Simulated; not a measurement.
## AgBr (Bromargyrite): converging the G0W0 gap

How do accuracy and time trade against each other in G0W0 on AgBr (Bromargyrite)?

Main program and level: unnamed code; G0W0 on PBE, plane waves, PAW; PAW set soft_1.

In doubt: one-shot GW on d or f shells is unsure, so the values of those runs are not to be relied on.

### Step 1. Starting point

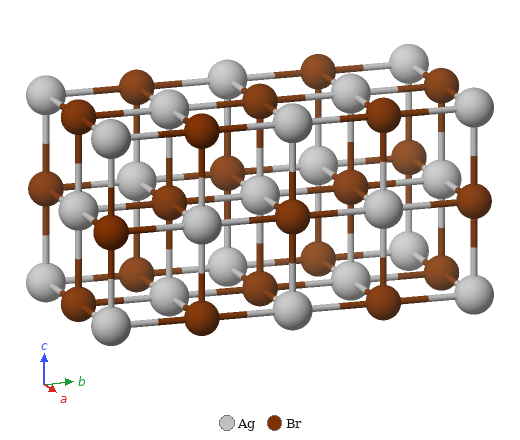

Start, viewed slightly off an axis; silver light grey, bromine brown. 1×2×1 cells are drawn. This picture shows the conventional cell, with its axes. Some periodic images of atoms are drawn too.

The cell and positions come from the Crystallography Open Database and are kept as given unless a step says otherwise.

### Step 2. 50 empty bands, screening to 60 eV

Now the one-shot GW correction: screening in the RPA, then the self-energy of the levels asked for. This step takes PAW set soft_1 files.

Input file input.yaml:

```yaml
crystal:
  lattice:
    - [0.0, 2.88725, 2.88725]
    - [2.88725, 0.0, 2.88725]
    - [2.88725, 2.88725, 0.0]
  atoms:
    - { symbol: Ag, position: [0.0, 0.0, 0.0] }
    - { symbol: Br, position: [0.5, 0.5, 0.5] }
kpoints:
  mp_grid: { grid: [4, 4, 4] }
hamiltonian:
  xc: pbe
  pseudopotentials: { kind: paw, paw: { folder: soft_1 } }
scf:
  occupations: { method: fixed }
gw:
  n_empty_bands: 50
  ecut_chi: 60
  qp_bands: [v2, c2]
  qp_kpoints: band_edges
  screening: { model: contour_deformation }
```

On the command line:

```sh
$ dft run input.yaml --threads 3 --pin off --max-ram 92160MiB --backend cuda --events-out ev --progress --plain --runs-dir out --devices 1 --max-vram 13GiB
```

Numbers of over 12 decimals in the logs are rounded to 6 here.

The log of the run:

```text
GPUs: using 1 of 1 available (devices: 1).
Engine: dft, x86_64-unknown-linux-gnu
Pseudopotentials: kind: paw
Pseudopotential: Ag, paw, valence charge 19, recommended cutoff 420 eV (normal), soft_1/Ag.paw
Pseudopotential: Br, paw, valence charge 7, recommended cutoff 420 eV (normal), soft_1/Br.paw
Functional definition: PBE
  parameter kappa = 0.804
  parameter beta = 0.066725
  exchange = pbe_x(kappa = kappa, mu = beta*pi^2/3)
  correlation = pbe_c(beta = beta)
device memory: the entry about to start is reckoned to put 0.8 GiB on a device that reports 52.1 GiB free (of which the cap on the GPU budget leaves the run 13.0 GiB)
GPU FFT provider: cuFFT
GPU libraries: cuBLAS 13.8.2, cuFFT 12.4.0, cuSOLVER 12.3.4
Crystal: 2 atoms, lattice volume = 48.137 Å³
Basis set: ecut = 420 eV, 941 PW (Γ)
Bands: 17, of which v1, the nominal top of the filled ones, is band 13 counted from 1 (12 counted from 0)
Symmetry: 48 space group operations
Space group: Fm-3m (ITA 225), of the structure as read, at distance tolerance 3.6e-5 Å
k-points: 8 of 64
Non-local potential: Ag, projectors of the file, l = 0: 3, l = 1: 2, l = 2: 2, l = 3: 1
Non-local potential: Br, projectors of the file, l = 0: 2, l = 1: 2, l = 2: 2
PAW form: soft (Blöchl's): semilocal exchange-correlation on the pseudo side does not see the compensation charge
PAW one-centre angular grid: Ag, 590 points (default); XC on 64 Gauss nodes
PAW one-centre angular grid: Br, 110 points (default); XC on 64 Gauss nodes
Initial density: superposition of atomic densities (chi_scale 0.1, normalization cell, long waves kept (reshape's long-wave potential 0.00 eV rms))
Initial wavefunctions: pseudopotential atomic-orbital guess
GPU buffer pool allocated for 27000 grid points (all kernels)
GPU transforms: local potential and band sums: pruned to the plane-wave sphere, on 27×27×27
Functional: x = pbe(κ = 0.804, μ = 0.219515), c = pbe(β = 0.066725)
SCF iter   1: F=—  HF=-10374.782537 eV  |F-HF|=—  |Δ(HF+E_count)|=         —  Δρ=4.36e-2  dr2=1.15e0  ethr=3.10e-3  ⟨swp⟩=4.1  Hψ=524  notcnv=0  defer=3
preconditioner: auto → none  [insulator: Δε(μ)=0.742 eV  Ē_g=11.025 eV  n_scr=14 (ndim 8)  ℏωp=22.7 eV  f_vac=0.009  ε∞_Penn≈5.2]
SCF iter   2: F=—  HF=-10374.490594 eV  |F-HF|=—  |Δ(HF+E_count)|=   2.92e-1  Δρ=2.65e-2  dr2=2.91e-1  ethr=3.10e-3  ⟨swp⟩=3.2  Hψ=328  notcnv=0  defer=11
SCF iter   3: F=—  HF=-10374.407343 eV  |F-HF|=—  |Δ(HF+E_count)|=   8.33e-2  Δρ=5.10e-3  dr2=4.10e-3  ethr=1.12e-3  ⟨swp⟩=2.1  Hψ=263  notcnv=0  defer=14
SCF iter   4: F=—  HF=-10374.410257 eV  |F-HF|=—  |Δ(HF+E_count)|=   2.91e-3  Δρ=1.72e-3  dr2=1.01e-3  ethr=1.58e-5  ⟨swp⟩=2.9  Hψ=222  notcnv=0  defer=14
SCF iter   5: F=—  HF=-10374.410116 eV  |F-HF|=—  |Δ(HF+E_count)|=   1.41e-4  Δρ=2.92e-4  dr2=5.34e-5  ethr=3.88e-6  ⟨swp⟩=3.0  Hψ=258  notcnv=0  defer=14
SCF iter   6: F=—  HF=-10374.410106 eV  |F-HF|=—  |Δ(HF+E_count)|=   9.98e-6  Δρ=1.53e-4  dr2=1.42e-5  ethr=2.05e-7  ⟨swp⟩=2.1  Hψ=209  notcnv=0
SCF iter   7: F=—  HF=-10374.410102 eV  |F-HF|=—  |Δ(HF+E_count)|=   4.15e-6  Δρ=3.86e-5  dr2=9.33e-7  ethr=5.48e-8  ⟨swp⟩=2.1  Hψ=180  notcnv=0
SCF iter   8: F=-10374.410102 eV  HF=-10374.410102 eV  |F-HF|=1.83e-8  |Δ(HF+E_count)|=   2.72e-7  Δρ=6.06e-6  dr2=1.96e-8  ethr=3.85e-10  ⟨swp⟩=5.1  Hψ=523  notcnv=0
SCF 1 converged in 8 iterations: F = -10374.410102 eV  dr2 = 1.96e-8
  greatest PAW one-centre occupation: 1.001 electrons in one spin orbital (limit 2), on the Ag atom at site 0 (counted from 0), in its partial waves of l = 0
device memory: the entry about to start is reckoned to put 1.2 GiB on a device that reports 50.7 GiB free (of which the cap on the GPU budget leaves the run 13.0 GiB)
NSCF: frozen V_eff on 8 k-points
the band table was solved once the SCF had ended and its energy, with any forces and stress, was formed, with the checks that follow a solve (722 applications of the Hamiltonian). They found nothing against the state; the energy, forces and stress were not computed again (output.eigenvalues in the input reference)
device memory: the entry about to start is reckoned to put 1.3 GiB on a device that reports 50.6 GiB free (of which the cap on the GPU budget leaves the run 13.0 GiB)
NSCF: frozen V_eff on 8 k-points
G₀W₀ screening: q 1/8
[... further progress lines ...]
device memory: the entry about to start is reckoned to put 0.3 GiB on a device that reports 46.7 GiB free (of which the cap on the GPU budget leaves the run 13.0 GiB)
NSCF: frozen V_eff on 1 k-points
SCF converged after 8 iterations
Free energy (F): -10374.410102 eV
Harris-Foulkes:  -10374.410102 eV  (|F-HF|=1.83e-8)
Internal energy: -10374.410102 eV  (E = F + TS)
E sigma→0 (E₀):  -10374.410102 eV
Fermi energy:    7.895365 eV
--- Per-component energies (eV) ---
  E_band       = -367.976529
  E_kinetic    = 600.532174
  E_local      = -3221.662880  (includes V_loc(G=0)·N_el)
  E_nonlocal   = 85.708767
  E_hartree    = 1492.397414
  E_xc         = -354.179144
  E_vxc        = -307.801339  (∫ρ·V_xc dr)
  E_paw        = -6272.005539  (= ΣΔE_a)
  E_vpaw       = -509.537666  (= ΣTr[D̂ρ^β])
  E_aug_tail   = 0.000363  (compensation charges beyond the density's cutoff)
  E_ewald      = -2705.201259
  E_smearing   = -0.000000  (= −TS)
  E_closure    = 0.000000  (closes the sum)
  Σ components = -10374.410102   (vs F -10374.410102, Δ=0.00e0)
--- Band table (eV; the first three rows and the last of 8) ---
  k-point 0: bands = [... 9 lower, 5.1626, 6.0310, 6.0310, 6.0310, 8.5655, 17.8173, 17.8173, 17.8173]
  k-point 1: bands = [... 9 lower, 5.3050, 5.6349, 7.1528, 7.1528, 10.7507, 15.0484, 16.1293, 16.1293]
  k-point 2: bands = [... 9 lower, 5.4551, 5.7901, 7.8954, 7.8954, 11.6754, 14.3813, 14.6883, 14.6883]
  k-point 7: bands = [... 9 lower, 5.5624, 5.6582, 5.6582, 6.4076, 11.6511, 15.0285, 15.5660, 15.5660]
--- G₀W₀: contour deformation, 7 samples at zero and on the imaginary axis and 3 off it, 64 q-points, 50 empty bands' worth ---
  eigenvalues of the whole cell's RPA ε∞ on this k-mesh (on a slab, of 1 + 4πα/V) = 6.7106, 6.7106, 6.7106; static W/v taken at q = 0 is 0.149018
  bands read: the sum over 63 bands ends inside a degenerate multiplet in 1 slot, whose members it reads at an even weight; the widest, k=1: bands 63 to 64 (counted from 1) at 1/2 each
  gw.qp_kpoints: band_edges: 6 of 8 stored k-points solved, in 1 pass; an edge of the gap read off the rows below is read off those points alone
    valence top: of the k-points left out ik 7 came nearest to being solved in a further pass, in band 13 (counted from 1, as in the quasiparticle table): it holds the edge there only if its correction is more favourable than any solved in that band by at least 1.488 eV; those differ by 0.315 eV
    conduction bottom: of the k-points left out ik 3 came nearest to being solved in a further pass, in band 14 (counted from 1, as in the quasiparticle table): it holds the edge there only if its correction is more favourable than any solved in that band by at least 2.399 eV; those differ by 0.459 eV
    ik  band        ε_KS         Σx   Σc(E_QP)       V_xc       Z   E_QP_lin       E_QP  E_QP is
     0    12      6.0310   -19.7639     3.0759   -16.1937  0.7520     5.5312     5.5367  root
     0    13      6.0310   -19.7639     3.0759   -16.1937  0.7520     5.5312     5.5367  root
     0    14      8.5655    -8.4430    -3.6964   -12.5826  0.8045     9.0108     9.0087  root
     0    15     17.8173    -7.9087    -4.3355   -12.8013  0.7733    18.3865    18.3744  root
     1    12      7.1528   -26.3731     3.7989   -22.0823  0.7587     6.6563     6.6609  root
     1    13      7.1528   -26.3731     3.7989   -22.0823  0.7587     6.6563     6.6609  root
     1    14     10.7507    -9.4356    -3.7176   -13.6949  0.7942    11.2968    11.2924  root
     1    15     15.0484    -6.9107    -4.4878   -11.9056  0.7804    15.5632    15.5555  root
     2    12      7.8954   -28.2990     3.8550   -24.0137  0.7659     7.4619     7.4651  root
     2    13      7.8954   -28.2990     3.8550   -24.0137  0.7659     7.4619     7.4651  root
     2    14     11.6754    -5.8272    -3.8010    -9.8948  0.8074    11.9429    11.9419  root
     2    15     14.3813   -10.1348    -5.2394   -16.2318  0.7107    15.2388    15.2389  root
     4    12      6.6473   -29.2354     4.4569   -24.1738  0.7481     6.0340     6.0426  root
     4    13      6.8385   -27.4989     4.1191   -22.8194  0.7529     6.2713     6.2782  root
     4    14     11.2995    -8.4934    -4.1028   -13.2238  0.7894    11.9339    11.9271  root
     4    15     14.1377    -7.5188    -4.0829   -12.0646  0.7838    14.6025    14.6006  root
     5    12      6.0570   -29.4780     4.7137   -24.1091  0.7406     5.3912     5.4018  root
     5    13      7.7997   -28.2157     3.8728   -23.8964  0.7651     7.3498     7.3533  root
     5    14     12.8212   -10.2543    -4.2238   -15.2035  0.7709    13.5594    13.5466  root
     5    15     13.0997    -6.5200    -4.2393   -11.2208  0.7863    13.5641    13.5612  root
     6    12      5.5549   -35.3165     5.9732   -28.5441  0.7251     4.7374     4.7558  root
     6    13      5.6457   -35.4782     6.0286   -28.7043  0.7171     4.8828     4.9004  root
     6    14      9.5228    -7.7801    -3.9585   -12.2809  0.8005    10.0687    10.0651  root
     6    15     14.9788    -8.6624    -3.6944   -12.7398  0.7958    15.3644    15.3618  root
```

Elapsed: 5.8 s, on 1 × NVIDIA H100 80GB HBM3 (shared by 6 runs) with 3 threads of AMD EPYC 7R13 (Zen 3), shared host; peak memory 0.98 GiB; 5.4 s of CPU time.

The column dr2 measures how far the density is from self-consistency, as an energy; F and HF (Harris–Foulkes) agree once it is small.

Numbers from this step:

```yaml
bands_summed: 63
rpa_eps_infinity_on_this_mesh_eigenvalues: 6.711, 6.711, 6.711
plane_waves_in_the_screening_matrix: 59
q_points_in_the_mesh: 64
g0w0_gap_on_the_mesh: 1.544 eV
k_of_the_valence_top: 0, 0, -0.5
k_of_the_conduction_bottom: 0, 0, 0
starting_gap_on_the_mesh: 0.6701 eV
z_at_the_valence_top: 0.7659
z_at_the_conduction_bottom: 0.8045
least_direct_g0w0_gap_on_the_computed_points: 3.472 eV
```

The gap on the mesh goes from 0.67 eV to 1.54 eV, a correction of +0.87 eV. Between the two edge states, bare exchange in place of the xc potential would open the gap by 8.42 eV, and correlation takes back 7.55 eV.

### Step 3. 143 empty bands, screening to 120 eV

Bands and screening cutoff are moved together, since each hides the error of the other.

input.yaml, as its differences from that of step 2:

```diff
@@ -16,4 +16,4 @@
 gw:
-  n_empty_bands: 50
-  ecut_chi: 60
+  n_empty_bands: 143
+  ecut_chi: 120
   qp_bands: [v2, c2]
```

The log of the run:

```text
GPUs: using 1 of 1 available (devices: 1).
[...]
GPU FFT provider: cuFFT
GPU libraries: cuBLAS 13.8.2, cuFFT 12.4.0, cuSOLVER 12.3.4
Crystal: 2 atoms, lattice volume = 48.137 Å³
Basis set: ecut = 420 eV, 941 PW (Γ)
Bands: 17, of which v1, the nominal top of the filled ones, is band 13 counted from 1 (12 counted from 0)
Symmetry: 48 space group operations
[...]
k-points: 8 of 64
[...]
GPU buffer pool allocated for 27000 grid points (all kernels)
[...]
SCF iter   1: F=—  HF=-10374.782537 eV  |F-HF|=—  |Δ(HF+E_count)|=         —  Δρ=4.36e-2  dr2=1.15e0  ethr=3.10e-3  ⟨swp⟩=4.1  Hψ=524  notcnv=0  defer=3
[...]
SCF iter   8: F=-10374.410102 eV  HF=-10374.410102 eV  |F-HF|=1.83e-8  |Δ(HF+E_count)|=   2.72e-7  Δρ=6.06e-6  dr2=1.96e-8  ethr=3.85e-10  ⟨swp⟩=5.1  Hψ=523  notcnv=0
SCF 1 converged in 8 iterations: F = -10374.410102 eV  dr2 = 1.96e-8
[...]
NSCF: frozen V_eff on 8 k-points
[...]
G₀W₀ screening: q 1/8
[... further progress lines ...]
[...]
SCF converged after 8 iterations
Free energy (F): -10374.410102 eV
[...]
Internal energy: -10374.410102 eV  (E = F + TS)
E sigma→0 (E₀):  -10374.410102 eV
Fermi energy:    7.895365 eV
[...]
--- Band table (eV; the first three rows and the last of 8) ---
  k-point 0: bands = [... 9 lower, 5.1626, 6.0310, 6.0310, 6.0310, 8.5655, 17.8173, 17.8173, 17.8173]
  k-point 1: bands = [... 9 lower, 5.3050, 5.6349, 7.1528, 7.1528, 10.7507, 15.0484, 16.1293, 16.1293]
  k-point 2: bands = [... 9 lower, 5.4551, 5.7901, 7.8954, 7.8954, 11.6754, 14.3813, 14.6883, 14.6883]
  k-point 7: bands = [... 9 lower, 5.5624, 5.6582, 5.6582, 6.4076, 11.6511, 15.0285, 15.5660, 15.5660]
[...]
0    12      6.0310   -19.7639     2.7404   -16.1937  0.7474     5.1842     5.2012  root
     0    13      6.0310   -19.7639     2.7404   -16.1937  0.7474     5.1842     5.2012  root
     0    14      8.5655    -8.4430    -3.9140   -12.5826  0.8026     8.7916     8.7911  root
     0    15     17.8173    -7.9087    -4.5761   -12.8013  0.7730    18.1364    18.1338  root
     1    12      7.1528   -26.3731     3.4792   -22.0823  0.7537     6.3274     6.3413  root
     1    13      7.1528   -26.3731     3.4792   -22.0823  0.7537     6.3274     6.3413  root
     1    14     10.7507    -9.4356    -3.9840   -13.6949  0.7916    11.0271    11.0261  root
     1    15     15.0484    -6.9107    -4.7378   -11.9056  0.7753    15.3067    15.3055  root
[...]
6    12      5.5549   -35.3165     5.7646   -28.5441  0.7200     4.5174     4.5472  root
     6    13      5.6457   -35.4782     5.8236   -28.7043  0.7126     4.6661     4.6954  root
     6    14      9.5228    -7.7801    -4.2061   -12.2809  0.7989     9.8185     9.8175  root
     6    15     14.9788    -8.6624    -3.8905   -12.7398  0.7938    15.1663    15.1658  root
```

Run time: 6.7 s. Hardware: 1 × NVIDIA H100 80GB HBM3 (shared by 6 runs) with 3 threads; peak memory 1.1 GiB.

This step gave:

* bands summed: 156
* RPA ε∞ on this mesh (eigenvalues): 6.673, 6.673, 6.673
* plane waves in the screening matrix: 137
* q-points in the mesh: 64
* G0W0 gap on the mesh: 1.661 eV
* k of the valence top: 0, 0, -0.5
* k of the conduction bottom: 0, 0, 0
* starting gap on the mesh: 0.6701 eV
* Z at the valence top: 0.7605
* Z at the conduction bottom: 0.8026
* least direct G0W0 gap on the computed points: 3.590 eV

Against the run with 4×4×4 mesh, 50 empty bands, screening to 60 eV, PAW set soft_1 files, the gap moves by +0.12 eV.

### Step 4. 309 empty bands, screening to 200 eV

input.yaml, as its differences from that of step 3:

```diff
@@ -16,4 +16,4 @@
 gw:
-  n_empty_bands: 143
-  ecut_chi: 120
+  n_empty_bands: 309
+  ecut_chi: 200.0
   qp_bands: [v2, c2]
```

The log of the run:

```text
GPUs: using 1 of 1 available (devices: 1).
[...]
GPU FFT provider: cuFFT
GPU libraries: cuBLAS 13.8.2, cuFFT 12.4.0, cuSOLVER 12.3.4
Crystal: 2 atoms, lattice volume = 48.137 Å³
Basis set: ecut = 420 eV, 941 PW (Γ)
Bands: 17, of which v1, the nominal top of the filled ones, is band 13 counted from 1 (12 counted from 0)
Symmetry: 48 space group operations
[...]
k-points: 8 of 64
[...]
1    15     15.0484    -6.9107    -4.8249   -11.9056  0.7745    15.2191    15.2185  root
[...]
6    12      5.5549   -35.3165     5.6838   -28.5441  0.7196     4.4307     4.4664  root
     6    13      5.6457   -35.4782     5.7399   -28.7043  0.7116     4.5765     4.6117  root
     6    14      9.5228    -7.7801    -4.2904   -12.2809  0.7984     9.7337     9.7332  root
     6    15     14.9788    -8.6624    -3.9433   -12.7398  0.7936    15.1132    15.1129  root
[key lines of the parts left out:]
SCF converged after 8 iterations
Free energy (F): -10374.410102 eV
Fermi energy:    7.895365 eV
```

Elapsed: 9.2 s, on 1 × NVIDIA H100 80GB HBM3 (shared by 6 runs) with 3 threads; peak memory 1.2 GiB.

Numbers from this step:

- bands summed: 322
- RPA ε∞ on this mesh (eigenvalues): 6.659, 6.659, 6.659
- plane waves in the screening matrix: 331
- G0W0 gap on the mesh: 1.726 eV
- k of the valence top: 0, 0, -0.5
- k of the conduction bottom: 0, 0, 0
- starting gap on the mesh: 0.6701 eV
- least direct G0W0 gap on the computed points: 3.671 eV

Against the run with 4×4×4 mesh, 143 empty bands, screening to 120 eV, PAW set soft_1 files, the gap moves by +0.06 eV.

(Part 1 of 2 ends here.)

[Paths, hosts, dates, memory and timing lines, banners, echoed tables and standing remarks are left out of the program output.]

[Logs are printed without paths, hosts, clocks, repeated set-up lines and the standing remarks that a program may print on its own settings, such as how far it seeks lower states.]

[Runs of the session that timed out or met a known fault of the program may be left out.]

[Cells called generated may have been cut or substituted from an entry of the Crystallography Open Database or the Materials Project.]

[Hosts, paths, dates, database ids (printed as entryN), source tags and the programs' standing remarks are cut or masked in the printed files.]
